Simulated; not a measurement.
BaMnGe

```
Ba Mn Ge
1.0
     4.38536    0.00000    0.00000
     0.00000    4.38536    0.00000
     0.00000    0.00000    7.67744
Ba Mn Ge
2 2 2
Cartesian
  0.0000 2.1927 2.5233
  2.1927 0.0000 5.1541
  0.0000 0.0000 0.0000
  2.1927 2.1927 0.0000
  0.0000 2.1927 6.4345
  2.1927 0.0000 1.2430
```

Space group P4/nmm; the SCF solution may not be the lowest one; the program warned that another magnetic order may lie lower; spin-polarised.

Computed with DFT PBEsol, scalar-relativistic, plane waves, PAW.

In a PAW calculation such maps are meaningful between the atoms, not at the nuclei.

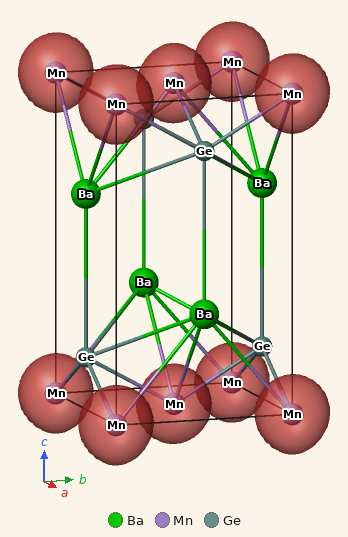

Figure 1. Isosurfaces of the magnetisation density (up minus down) at +0.2 (red) and −0.2 e/Å³ (blue), seen slightly off an axis. Sticks mark near contacts.

Question: Where is the spin, and how is it ordered?

Answer: The spin density sits on Mn: +3.2 μB (×2) in one cell of 6 atoms, with smaller moments on other sites: Ge (up to −0.09 μB): parallel moments (a ferromagnetic arrangement) in this solution. The cell of the calculation (6 atoms) carries 6.8 μB of net spin moment. Only one sign reaches the isovalue.

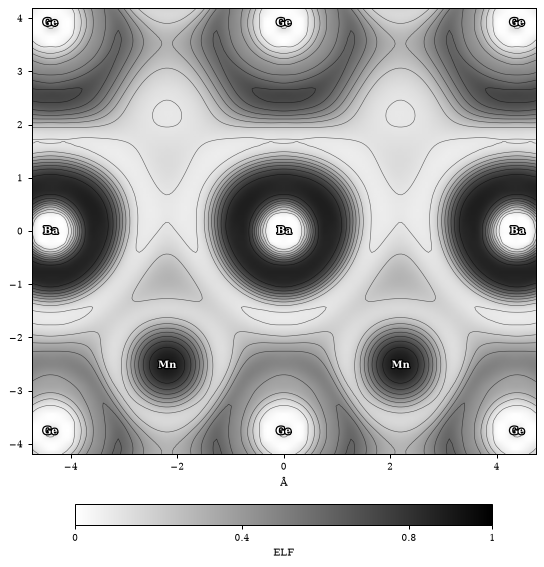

Figure 2. Electron localisation function on the (010) plane of the conventional cell.

Question: Describe what can be read from this map.

Answer:
- Atoms in the plane: Ba, Mn and Ge.
- Mn–Ge (2.52 Å): the ELF is about 0.45 at the midpoint.
- Ba–Mn (3.34 Å): the ELF is about 0.10 at the midpoint: no localised pair shows between them.
- Ba–Ge (3.77 Å): the ELF is about 0.15 at the midpoint: no localised pair shows between them.
- The features right at Ba and Mn lie inside the PAW spheres, where the map follows smoothed inner orbitals and isn't to be read closely.

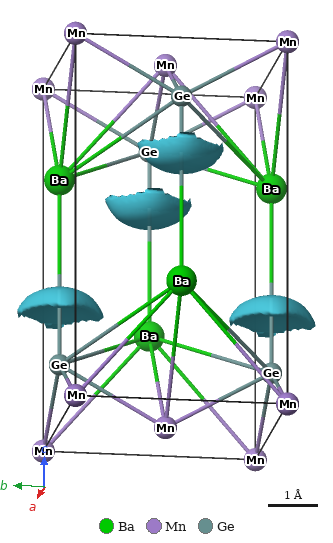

Figure 3. Isosurface of the ELF at 0.65 (cyan), seen at an oblique angle. Core shells and regions of very low density are left out. Sticks mark near contacts.

Question: What do the ELF domains correspond to?

Answer: The ELF exceeds this value in two lobes of the valence shell of Ge pointing towards Ba, counted in one cell of 6 atoms. Any copies at cell faces, edges or corners count once.

Run time: a run of the PBEsol cell relaxation behind this (6 atoms in its input) needed 9.1 min of wall time on one thread of Arm Neoverse V2, with a peak memory of 0.9 GiB. Command: `dft run input.yaml --threads 1 --pin off --max-ram 2560MiB --backend cpu --events-out ev --progress --plain --runs-dir out`. The host was shared, so the time is rough. The program was a development build.
